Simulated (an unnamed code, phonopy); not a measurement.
## CdO (Monteponite): free energy at 0 K against volume, fitted and tested on a withheld row

System: CdO (Monteponite), 1 Cd and 1 O in the cell, space group Fm-3m. From the study “CdO (Monteponite, Fm-3m): phonons against volume”.

Method: DFT PBEsol, scalar-relativistic, plane waves, PAW (unnamed code). Settings shared by all rows: cutoff 420 eV. This functional closes the gap of a crystal that is a semiconductor, so the runs use smearing; on a Γ-centred mesh partly filled states at the band edge can then soften the optical modes and make the results hang on the k-mesh, which was not tested here.

Computed values, one withheld:

| volume (Å³/atom) | free energy at 0 K (meV/atom) |
| --- | --- |
| 12.509 | 8.86 |
| 12.703 | ? |
| 12.896 | 0.67 |
| 13.09 | 0.71 |
| 13.283 | 3.16 |
| 13.541 | 9.84 |

Q: Fit the rows given and predict the free energy at 0 K at volume = 12.703 Å³/atom.

**Law.** Energy against volume follows the Birch–Murnaghan form, which is a polynomial in the Eulerian strain: second order (which fixes B′ at 4), a parabola in t = (V/13.09)^(−2/3) − 1. In symbols, E = c0 + c1 t + c2 t², with free energy at 0 K in meV/atom.

**Fit.** Least squares on 5 rows gives c0 = 0.69782, c1 = -126.009 and c2 = 12732.5.

| volume (Å³/atom) | t | computed | fit | computed − fit |
| --- | --- | --- | --- | --- |
| 12.509 | 0.030729 | 8.86 | 8.849 | 0.011 |
| 12.896 | 0.010004 | 0.67 | 0.711 | -0.041 |
| 13.09 | 0 | 0.71 | 0.698 | 0.012 |
| 13.283 | -0.0097102 | 3.16 | 3.122 | 0.038 |
| 13.541 | -0.022329 | 9.84 | 9.860 | -0.020 |

The slope vanishes at t = 0.004948, so the minimum lies at V = 13.09 × (1 + t)^(−3/2) = 12.99 Å³/atom. There B = V d²E/dV² = (4/9)(1 + t)² (d²E/dt²) / V = 141 GPa.

**Prediction.** At volume = 12.703 Å³/atom, t = 0.020208, so the law predicts 3.351 meV/atom. The computed value is 3.33 meV/atom, 0.021 below the prediction. The row lies between fitted rows, so this is an interpolation. The miss is smaller than the rms residual of the fit, 0.028.

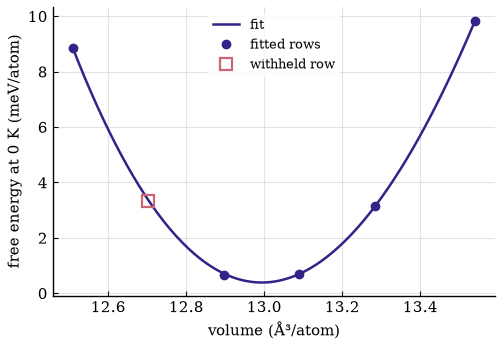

The rows, the fitted law and the withheld row.

Wall times in the study that this comes from, which may hold more runs than are used here (unnamed code, PBEsol, CdO, 2 atoms, cutoff 420 eV), all on 8 threads of Arm Neoverse V1, shared host:

| run | k-mesh | q-mesh | runs | wall time |
| --- | --- | --- | --- | --- |
| SCF | 6×6×6 | – | 1 | 0.84 s |
| cell relaxation | 16×16×16 | – | 2 | 2.1 to 2.4 s each |
| DFPT phonons | 16×16×16 | 4×4×4 | 6 | 3.4 to 3.6 min each |
| SCF | 16×16×16 | – | 5 | 0.68 to 0.75 s each |

[Hosts, paths, dates, database ids (printed as entryN), source tags and the programs' standing remarks are cut or masked in the printed files.]

[A step with changed settings may run another functional than the one named; its input shows which.]
